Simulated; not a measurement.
# CH4SSi: a spread of methods and bases

How do the results and run time of CH4SSi respond when the settings are drawn wide?

The runs use an electronic-structure code, Gaussian basis; the settings change from run to run.

## (1) The molecule

The geometry comes from an earlier relaxation with PBE0-D4 in a triple-zeta def2 set; it is a stationary point, not always the lowest conformer.

SMILES `C1[SiH2]S1`, 7 atoms, charge 0, spin multiplicity 1.

Atoms are counted from 1 here; the program's logs count them from 0.

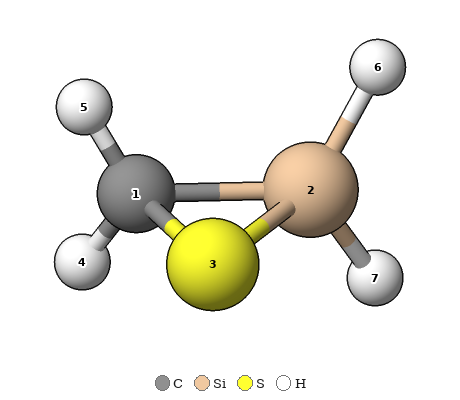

The structure; carbon grey, silicon light orange, sulfur yellow, hydrogen white; atoms are numbered from 1 in the order of the file.

## (2) PBE/def2-TZVPP

This run has finite nuclei, relativity set to none.

File in.yaml:

```yaml
crystal:
  periodic: [false, false, false]
  atoms:
    - {symbol: C, position_ang: [-0.707742, -0.124068, -0.604372]}
    - {symbol: Si, position_ang: [0.728362, 0.212624, 0.494695]}
    - {symbol: S, position_ang: [-0.558011, -1.411894, 0.731939]}
    - {symbol: H, position_ang: [-0.544508, -0.521570, -1.601389]}
    - {symbol: H, position_ang: [-1.607156, 0.477986, -0.519051]}
    - {symbol: H, position_ang: [0.653011, 1.328728, 1.461743]}
    - {symbol: H, position_ang: [2.097246, -0.029706, -0.009266]}
basis:
  gaussian: {orbitals: def2-TZVPP, nuclear_model: gaussian}
hamiltonian: {xc: {name: PBE}, pseudopotentials: {relativity: none}}
output: {forces: true}
```

Launch:

```
$ dft run in.yaml --threads 2 --pin off --events-out ev --progress --plain --max-ram 4352MiB
```

What it wrote:

```text
Functional definition: PBE
  name "PBE"
  cite "Perdew, Burke & Ernzerhof, Phys. Rev. Lett. 77, 3865 (1996) doi:10.1103/PhysRevLett.77.3865"
  parent pbe
  parameter kappa = 0.804
  parameter beta = 0.06672455060314922
  exchange = pbe_x(kappa = kappa, mu = beta*pi^2/3)
  correlation = pbe_c(beta = beta)
988 factors; their error is unknown
mean field evaluation 1: about -19796.6761 eV, gradient 6.2e1 eV
mean field evaluation 2: about -19769.1116 eV, gradient 1.1e2 eV
mean field evaluation 4: about -19805.7258 eV, gradient 6.5e0 eV
mean field evaluation 8: about -19805.8286 eV, gradient 2.2e-1 eV
mean field evaluation 16: about -19805.8033 eV, gradient 1.7e-4 eV
mean field -19805.80332394 eV, -727.8498472990 hartree, gradient 3.2e-5 eV, S^2 0.000000; 0 other end points of the search recorded, 0 dependent functions left out
the calculation of the forces begins
reference -19805.80336059 eV, -727.8498486461 hartree; 20, 20 occupied and 151, 151 virtual orbitals, 988 factors
Total energy: -19805.80336059 eV, -727.8498486461 hartree
Atom 0 at    -0.707742    -0.124068    -0.604372 Å, force    -0.071162     0.053382    -0.119166 eV/Å
Atom 1 at     0.728362     0.212624     0.494695 Å, force     0.226092     0.156885     0.077033 eV/Å
Atom 2 at    -0.558011    -1.411894     0.731939 Å, force    -0.154079    -0.392476     0.211208 eV/Å
Atom 3 at    -0.544508    -0.521570    -1.601389 Å, force     0.030515    -0.065859    -0.215765 eV/Å
Atom 4 at    -1.607156     0.477986    -0.519051 Å, force    -0.183260     0.135099     0.001905 eV/Å
Atom 5 at     0.653011     1.328728     1.461743 Å, force    -0.009460     0.136808     0.109349 eV/Å
Atom 6 at     2.097246    -0.029706    -0.009266 Å, force     0.161354    -0.023839    -0.064565 eV/Å
Dipole moment:     0.103849     0.280083    -0.156690 e Å
```

Run time: 3.6 s. Hardware: 2 threads of AMD EPYC 7R43, shared host.

Largest force 0.472 eV/Å, dipole 1.62 D.

## (3) B3LYP5/def2-TZVPP

This run has high accuracy.

Changes to in.yaml since step 2:

```diff
@@ -11,4 +11,5 @@
 basis:
-  gaussian: {orbitals: def2-TZVPP, nuclear_model: gaussian}
-hamiltonian: {xc: {name: PBE}, pseudopotentials: {relativity: none}}
+  gaussian: {orbitals: def2-TZVPP}
+hamiltonian: {xc: {name: B3LYP5}}
+accuracy: high
 output: {forces: true}
```

Same command.

What it wrote (excerpt; [...] marks lines left out):

```text
Functional definition: B3LYP5
  name "B3LYP5"
  cite "Stephens, Devlin, Chabalowski & Frisch, J. Phys. Chem. 98, 11623 (1994) doi:10.1021/j100096a001"
  cite "Becke, Phys. Rev. A 38, 3098 (1988) doi:10.1103/PhysRevA.38.3098"
  cite "Lee, Yang & Parr, Phys. Rev. B 37, 785 (1988) doi:10.1103/PhysRevB.37.785"
  cite "Vosko, Wilk & Nusair, Can. J. Phys. 58, 1200 (1980) doi:10.1139/p80-159"
[...]
2901 factors; integrals over basis functions are off by at most 3.5e-9 eV
[...]
mean field -19813.05101861 eV, -728.1161951655 hartree, gradient 6.5e-8 eV, S^2 0.000000; 0 other end points of the search recorded, 0 dependent functions left out
[...]
reference -19813.05105717 eV, -728.1161965827 hartree; 20, 20 occupied and 151, 151 virtual orbitals, 2901 factors
Total energy: -19813.05105717 eV, -728.1161965827 hartree
Atom 0 at    -0.707742    -0.124068    -0.604372 Å, force    -0.094185     0.212281    -0.288508 eV/Å
Atom 1 at     0.728362     0.212624     0.494695 Å, force     0.240522     0.205863     0.045962 eV/Å
Atom 2 at    -0.558011    -1.411894     0.731939 Å, force    -0.109428    -0.398466     0.260581 eV/Å
Atom 3 at    -0.544508    -0.521570    -1.601389 Å, force    -0.036275     0.041635     0.046895 eV/Å
Atom 4 at    -1.607156     0.477986    -0.519051 Å, force     0.047963    -0.037732    -0.038973 eV/Å
Atom 5 at     0.653011     1.328728     1.461743 Å, force     0.022160    -0.055498    -0.060333 eV/Å
Atom 6 at     2.097246    -0.029706    -0.009266 Å, force    -0.070756     0.031917     0.034376 eV/Å
Dipole moment:     0.130343     0.303953    -0.152721 e Å
```

Wall time 23 s (2 threads of AMD EPYC 7R43, shared host); peak memory 0.76 GiB.

Largest force 0.489 eV/Å, dipole 1.75 D.

## (4) MP2/def2-mTZVP

This run has charge +1, multiplicity 2.

Changes to in.yaml since step 3:

```diff
@@ -11,5 +11,6 @@
 basis:
-  gaussian: {orbitals: def2-TZVPP}
-hamiltonian: {xc: {name: B3LYP5}}
-accuracy: high
-output: {forces: true}
+  gaussian: {orbitals: def2-mTZVP}
+total_charge: 1
+magnetization: {spin_polarized: true, initial_magnetization: 1}
+hamiltonian: {xc: {name: HF}}
+correlation: {method: mp2}
```

Launched as before.

What it wrote:

```text
Functional definition: HF
  name "HF"
  cite "Fock, Z. Phys. 61, 126 (1930) doi:10.1007/BF01340294"
  parent pbe
  exchange = exact_x
  correlation = 0
694 factors; integrals over basis functions are off by at most 1.1e-3 eV
mean field evaluation 1: about -19761.5063 eV, gradient 2.4e1 eV
mean field evaluation 2: about -19761.5088 eV, gradient 2.4e1 eV
mean field evaluation 4: about -19765.2021 eV, gradient 2.7e0 eV
mean field evaluation 8: about -19765.3347 eV, gradient 1.6e-1 eV
mean field evaluation 16: about -19764.0935 eV, gradient 1.2e-2 eV
mean field -19765.33548229 eV, -726.3626815487 hartree, gradient 3.1e-6 eV, S^2 0.762923; 2 other end points of the search recorded, 0 dependent functions left out
11 core orbitals not correlated: weight in the atoms' cores, before any rotation towards them, 1.000 or more for the frozen orbitals, at most 0.000 for the correlated occupied ones
reference -19765.33548229 eV, -726.3626815487 hartree; 9, 8 occupied and 55, 56 virtual orbitals, 694 factors
second order -8.56853742 eV of doubles, -0.00000000 eV of singles
Total energy: -19773.90401971 eV, -726.6775694908 hartree
```

Run time: 2.7 s. Hardware: 2 threads of AMD EPYC 7R43, shared host.

⟨S²⟩ 0.763.

## (5) HF/6-31++G**

Options: multiplicity 3, the search for lower states set to off.

Changes to in.yaml since step 4:

```diff
@@ -11,6 +11,6 @@
 basis:
-  gaussian: {orbitals: def2-mTZVP}
-total_charge: 1
-magnetization: {spin_polarized: true, initial_magnetization: 1}
+  gaussian: {orbitals: "6-31++G**"}
+magnetization: {spin_polarized: true, initial_magnetization: 2}
 hamiltonian: {xc: {name: HF}}
-correlation: {method: mp2}
+scf: {lower_state_search: off}
+output: {forces: true}
```

Launched as before.

What it wrote (excerpt; [...] marks lines left out):

```text
Functional definition: HF
  name "HF"
  cite "Fock, Z. Phys. 61, 126 (1930) doi:10.1007/BF01340294"
  parent pbe
[...]
781 factors; integrals over basis functions are off by at most 1.3e-3 eV
[...]
mean field -19767.34627769 eV, -726.4365769167 hartree, gradient 2.8e-6 eV, S^2 2.017573; 0 other end points of the search recorded, 0 dependent functions left out
[...]
reference -19767.34627769 eV, -726.4365769167 hartree; 21, 19 occupied and 68, 70 virtual orbitals, 781 factors
Total energy: -19767.34627769 eV, -726.4365769167 hartree
Atom 0 at    -0.707742    -0.124068    -0.604372 Å, force     0.047318     3.827407    -3.488081 eV/Å
Atom 1 at     0.728362     0.212624     0.494695 Å, force     0.473870     1.596781    -1.009449 eV/Å
Atom 2 at    -0.558011    -1.411894     0.731939 Å, force    -0.198477    -4.825467     4.261434 eV/Å
Atom 3 at    -0.544508    -0.521570    -1.601389 Å, force    -0.087575     0.020379    -0.076221 eV/Å
Atom 4 at    -1.607156     0.477986    -0.519051 Å, force    -0.067738     0.001603    -0.096517 eV/Å
Atom 5 at     0.653011     1.328728     1.461743 Å, force     0.033521    -0.420622     0.084975 eV/Å
Atom 6 at     2.097246    -0.029706    -0.009266 Å, force    -0.200919    -0.200081     0.323860 eV/Å
Dipole moment:     0.249133     0.268468    -0.003317 e Å
Checks for a lower state left out: stability, starts, cluster_reference, orbital_swaps, neighbouring_geometries, increment
```

Run time: 2.8 s. Hardware: 2 threads of AMD EPYC 7R43, shared host.

Largest force 6.441 eV/Å, dipole 1.76 D, ⟨S²⟩ 2.018.

## (6) B3LYP/def2-mTZVP

Options: high accuracy.

Changes to in.yaml since step 5:

```diff
@@ -11,6 +11,4 @@
 basis:
-  gaussian: {orbitals: "6-31++G**"}
-magnetization: {spin_polarized: true, initial_magnetization: 2}
-hamiltonian: {xc: {name: HF}}
-scf: {lower_state_search: off}
-output: {forces: true}
+  gaussian: {orbitals: def2-mTZVP}
+hamiltonian: {xc: {name: B3LYP}}
+accuracy: high
```

Same command.

What it wrote (excerpt; [...] marks lines left out):

```text
Functional definition: B3LYP
  name "B3LYP"
  cite "Stephens, Devlin, Chabalowski & Frisch, J. Phys. Chem. 98, 11623 (1994) doi:10.1021/j100096a001"
  cite "Becke, Phys. Rev. A 38, 3098 (1988) doi:10.1103/PhysRevA.38.3098"
  cite "Lee, Yang & Parr, Phys. Rev. B 37, 785 (1988) doi:10.1103/PhysRevB.37.785"
  cite "Vosko, Wilk & Nusair, Can. J. Phys. 58, 1200 (1980) doi:10.1139/p80-159"
[...]
1519 factors; integrals over basis functions are off by at most 3.8e-9 eV
[...]
mean field -19816.44867239 eV, -728.2410566388 hartree, gradient 1.9e-8 eV, S^2 0.000000; 0 other end points of the search recorded, 0 dependent functions left out
reference -19816.44871141 eV, -728.2410580729 hartree; 20, 20 occupied and 55, 55 virtual orbitals, 1519 factors
Total energy: -19816.44871141 eV, -728.2410580729 hartree
```

Run time: 5.5 s. Hardware: 2 threads of AMD EPYC 7R43, shared host.

## (7) PBE0-DH/def2-mTZVPP

This run has unrestricted orbitals, atoms shaken by 0.08 Å, the search for lower states set to off.

File in.yaml:

```yaml
crystal:
  periodic: [false, false, false]
  atoms:
    - {symbol: C, position_ang: [-0.708417, -0.230094, -0.697035]}
    - {symbol: Si, position_ang: [0.760805, 0.165276, 0.351951]}
    - {symbol: S, position_ang: [-0.575714, -1.500867, 0.804187]}
    - {symbol: H, position_ang: [-0.492953, -0.540966, -1.598273]}
    - {symbol: H, position_ang: [-1.551857, 0.321805, -0.648102]}
    - {symbol: H, position_ang: [0.695697, 1.379129, 1.485626]}
    - {symbol: H, position_ang: [2.089449, -0.051541, -0.050764]}
basis:
  gaussian: {orbitals: def2-mTZVPP}
magnetization: {spin_polarized: true, initial_magnetization: 0}
hamiltonian: {xc: {name: PBE0-DH}}
scf: {lower_state_search: off}
output: {forces: true}
```

Launched as before.

What it wrote (excerpt; [...] marks lines left out):

```text
Functional definition: PBE0-DH
  name "PBE0-DH"
  cite "Brémond & Adamo, J. Chem. Phys. 135, 024106 (2011) doi:10.1063/1.3604569"
  cite "Perdew, Burke & Ernzerhof, Phys. Rev. Lett. 77, 3865 (1996) doi:10.1103/PhysRevLett.77.3865"
[...]
857 factors; integrals over basis functions are off by at most 1.4e-3 eV
[...]
mean field -19803.37423519 eV, -727.7605799341 hartree, gradient 5.4e-6 eV, S^2 0.000000; 0 other end points of the search recorded, 0 dependent functions left out
11 core orbitals not correlated: weight in the atoms' cores, before any rotation towards them, 1.000 or more for the frozen orbitals, at most 0.000 for the correlated occupied ones
reference -19803.37425268 eV, -727.7605805768 hartree; 9, 9 occupied and 73, 73 virtual orbitals, 857 factors
second order -13.53923902 eV of doubles, -0.00000000 eV of singles
[...]
Total energy: -19805.06665756 eV, -727.8227753089 hartree
Atom 0 at    -0.708417    -0.230094    -0.697035 Å, force     2.029686    -0.074450     5.208116 eV/Å
Atom 1 at     0.760805     0.165276     0.351951 Å, force    -2.458152     1.245884     2.888559 eV/Å
Atom 2 at    -0.575714    -1.500867     0.804187 Å, force     0.765604     1.427387    -1.500827 eV/Å
Atom 3 at    -0.492953    -0.540966    -1.598273 Å, force     0.948167    -2.326328    -4.601392 eV/Å
Atom 4 at    -1.551857     0.321805    -0.648102 Å, force    -2.652096     1.772722     0.373909 eV/Å
Atom 5 at     0.695697     1.379129     1.485626 Å, force     0.068710    -1.677393    -1.767716 eV/Å
Atom 6 at     2.089449    -0.051541    -0.050764 Å, force     1.298081    -0.367822    -0.600649 eV/Å
Dipole moment:     0.202062     0.352415    -0.293294 e Å
Checks for a lower state left out: starts, cluster_reference, orbital_swaps, neighbouring_geometries, increment
```

Run time: 11 s. Hardware: 2 threads of AMD EPYC 7R43, shared host.

Largest force 5.590 eV/Å, dipole 2.41 D, ⟨S²⟩ 0.000.

## (8) wPBEh/aug-cc-pVTZ

Set apart from the defaults: atoms shaken by 0.08 Å, high accuracy, the search for lower states set to light.

File in.yaml:

```yaml
crystal:
  periodic: [false, false, false]
  atoms:
    - {symbol: C, position_ang: [-0.788509, -0.169071, -0.635555]}
    - {symbol: Si, position_ang: [0.665309, 0.173198, 0.550162]}
    - {symbol: S, position_ang: [-0.732793, -1.337174, 0.699399]}
    - {symbol: H, position_ang: [-0.594577, -0.389098, -1.661944]}
    - {symbol: H, position_ang: [-1.641833, 0.482508, -0.590506]}
    - {symbol: H, position_ang: [0.720507, 1.315874, 1.349188]}
    - {symbol: H, position_ang: [2.182240, 0.038603, -0.087339]}
basis:
  gaussian: {orbitals: aug-cc-pVTZ}
hamiltonian: {xc: {name: wPBEh}}
accuracy: high
scf: {lower_state_search: light}
output: {forces: true}
```

The command is unchanged.

What it wrote (excerpt; [...] marks lines left out):

```text
Functional definition: wPBEh
  name "wPBEh"
  cite "Heyd, Scuseria & Ernzerhof, J. Chem. Phys. 118, 8207 (2003) doi:10.1063/1.1564060"
  cite "Krukau, Vydrov, Izmaylov & Scuseria, J. Chem. Phys. 125, 224106 (2006) doi:10.1063/1.2404663"
  cite "Heyd & Scuseria, J. Chem. Phys. 120, 7274 (2004) doi:10.1063/1.1668634"
  cite "Ernzerhof & Perdew, J. Chem. Phys. 109, 3313 (1998) doi:10.1063/1.476928"
  cite "Perdew, Burke & Ernzerhof, Phys. Rev. Lett. 77, 3865 (1996) doi:10.1103/PhysRevLett.77.3865"
  parent pbe
[...]
3588 factors; integrals over basis functions are off by at most 3.9e-9 eV
154 factors; integrals over basis functions are off by at most 1.3e-9 eV
[...]
mean field -19808.22629165 eV, -727.9388897200 hartree, gradient 3.9e-9 eV, S^2 0.000000; 0 other end points of the search recorded, 0 dependent functions left out
[...]
reference -19808.22629890 eV, -727.9388899866 hartree; 20, 20 occupied and 218, 218 virtual orbitals, 3588 factors
Total energy: -19808.22629890 eV, -727.9388899866 hartree
Atom 0 at    -0.788509    -0.169071    -0.635555 Å, force     0.472084     1.864847     0.179701 eV/Å
Atom 1 at     0.665309     0.173198     0.550162 Å, force     1.724781    -0.932229    -2.863735 eV/Å
Atom 2 at    -0.732793    -1.337174     0.699399 Å, force     0.010554    -1.523222     0.805505 eV/Å
Atom 3 at    -0.594577    -0.389098    -1.661944 Å, force     0.347003    -0.899264    -0.457147 eV/Å
Atom 4 at    -1.641833     0.482508    -0.590506 Å, force    -0.305765     0.346657     0.208472 eV/Å
Atom 5 at     0.720507     1.315874     1.349188 Å, force    -0.301175     1.392228     1.307017 eV/Å
Atom 6 at     2.182240     0.038603    -0.087339 Å, force    -1.947482    -0.249017     0.820188 eV/Å
Dipole moment:     0.065307     0.247253    -0.069466 e Å
```

Run time: 52 s. Hardware: 2 threads of AMD EPYC 7R43, shared host; peak memory 1.6 GiB.

Largest force 3.471 eV/Å, dipole 1.27 D.

## (9) PBE/aug-cc-pVTZ

Options: D3(BJ) dispersion.

File in.yaml:

```yaml
crystal:
  periodic: [false, false, false]
  atoms:
    - {symbol: C, position_ang: [-0.707742, -0.124068, -0.604372]}
    - {symbol: Si, position_ang: [0.728362, 0.212624, 0.494695]}
    - {symbol: S, position_ang: [-0.558011, -1.411894, 0.731939]}
    - {symbol: H, position_ang: [-0.544508, -0.521570, -1.601389]}
    - {symbol: H, position_ang: [-1.607156, 0.477986, -0.519051]}
    - {symbol: H, position_ang: [0.653011, 1.328728, 1.461743]}
    - {symbol: H, position_ang: [2.097246, -0.029706, -0.009266]}
basis:
  gaussian: {orbitals: aug-cc-pVTZ}
hamiltonian: {xc: {name: PBE}, dispersion: d3bj}
```

The command is unchanged.

What it wrote:

```text
Functional definition: PBE
  name "PBE"
  cite "Perdew, Burke & Ernzerhof, Phys. Rev. Lett. 77, 3865 (1996) doi:10.1103/PhysRevLett.77.3865"
  parent pbe
  parameter kappa = 0.804
  parameter beta = 0.06672455060314922
  exchange = pbe_x(kappa = kappa, mu = beta*pi^2/3)
  correlation = pbe_c(beta = beta)
1124 factors; their error is unknown
mean field evaluation 1: about -19795.1760 eV, gradient 6.7e1 eV
mean field evaluation 2: about -19761.6158 eV, gradient 1.1e2 eV
mean field evaluation 4: about -19805.8039 eV, gradient 7.1e0 eV
mean field evaluation 8: about -19805.9600 eV, gradient 2.7e-1 eV
mean field evaluation 16: about -19805.9311 eV, gradient 6.2e-5 eV
mean field -19805.93112844 eV, -727.8545440280 hartree, gradient 6.2e-5 eV, S^2 0.000000; 0 other end points of the search recorded, 0 dependent functions left out
reference -19805.93119045 eV, -727.8545463065 hartree; 20, 20 occupied and 218, 218 virtual orbitals, 1124 factors
Total energy: -19806.08139369 eV, -727.8600661739 hartree
```

Wall time 5 s (2 threads of AMD EPYC 7R43, shared host).

## (10) RPA/def2-SVPD

This run has charge +1, multiplicity 2, restricted open-shell orbitals.

Changes to in.yaml since step 9:

```diff
@@ -11,3 +11,6 @@
 basis:
-  gaussian: {orbitals: aug-cc-pVTZ}
-hamiltonian: {xc: {name: PBE}, dispersion: d3bj}
+  gaussian: {orbitals: def2-SVPD}
+total_charge: 1
+magnetization: {spin_polarized: false, initial_magnetization: 1}
+hamiltonian: {xc: {name: HF}}
+correlation: {method: rpa}
```

Launched as before.

What it wrote:

```text
Functional definition: HF
  name "HF"
  cite "Fock, Z. Phys. 61, 126 (1930) doi:10.1007/BF01340294"
  parent pbe
  exchange = exact_x
  correlation = 0
993 factors; integrals over basis functions are off by at most 1.1e-3 eV
mean field evaluation 1: about -19755.0361 eV, gradient 2.9e1 eV
mean field evaluation 2: about -19755.0457 eV, gradient 2.9e1 eV
mean field evaluation 4: about -19758.2253 eV, gradient 3.0e0 eV
mean field evaluation 8: about -19758.2873 eV, gradient 2.4e-1 eV
mean field evaluation 16: about -19758.1446 eV, gradient 2.2e0 eV
mean field evaluation 32: about -19757.0404 eV, gradient 8.1e-1 eV
mean field -19758.28788440 eV, -726.1036871030 hartree, gradient 4.8e-6 eV, S^2 0.750000; 4 other end points of the search recorded, 0 dependent functions left out
mean field evaluation 64: about -19757.2451 eV, gradient 1.2e-3 eV
11 core orbitals not correlated: weight in the atoms' cores, before any rotation towards them, 1.000 or more for the frozen orbitals, at most 0.000 for the correlated occupied ones
reference -19758.28788440 eV, -726.1036871030 hartree; 9, 8 occupied and 83, 84 virtual orbitals, 993 factors
Total energy: -19769.95232990 eV, -726.5323475689 hartree
```

Run time: 12 s. Hardware: 2 threads of AMD EPYC 7R43, shared host.

## (11) All runs side by side

```
              level  charge  multiplicity  geometry  functions  energy (eV)   time
     PBE/def2-TZVPP       0             1   relaxed        171   -19805.803  3.6 s
  B3LYP5/def2-TZVPP       0             1   relaxed        171   -19813.051   23 s
     MP2/def2-mTZVP       1             2   relaxed         75   -19773.904  2.7 s
       HF/6-31++G**       0             3   relaxed         89   -19767.346  2.8 s
   B3LYP/def2-mTZVP       0             1   relaxed         75   -19816.449  5.5 s
PBE0-DH/def2-mTZVPP       0             1    shaken         93   -19805.067   11 s
  wPBEh/aug-cc-pVTZ       0             1    shaken        238   -19808.226   52 s
    PBE/aug-cc-pVTZ       0             1   relaxed        238   -19806.081    5 s
      RPA/def2-SVPD       1             2   relaxed        103   -19769.952   12 s
```

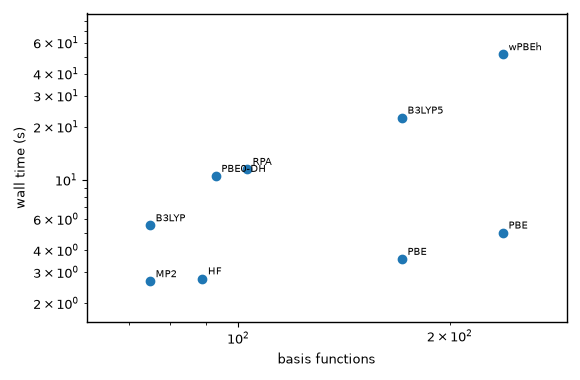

Wall time against the number of basis functions (shared host).

## (12) Outcome

| quantity | value |
| --- | --- |
| runs | 9 |
| quickest | MP2/def2-mTZVP, 2.7 s |
| slowest | wPBEh/aug-cc-pVTZ, 52 s |
| spread of total energies, same state and geometry | 10.6 eV |
| dipole, same state and geometry | 1.62 to 1.75 D |

wPBEh/aug-cc-pVTZ took 19 times as long as MP2/def2-mTZVP. The jobs differ in tasks and options as well as level. The totals spread over 11 eV; they can't be compared across methods or bases. At the PBE0-D4/def2-TZVP geometry and in the same state, runs without warnings or point charges leave forces up to 0.49 eV/Å (B3LYP5/def2-TZVPP), against 5.6 eV/Å where the atoms were moved.
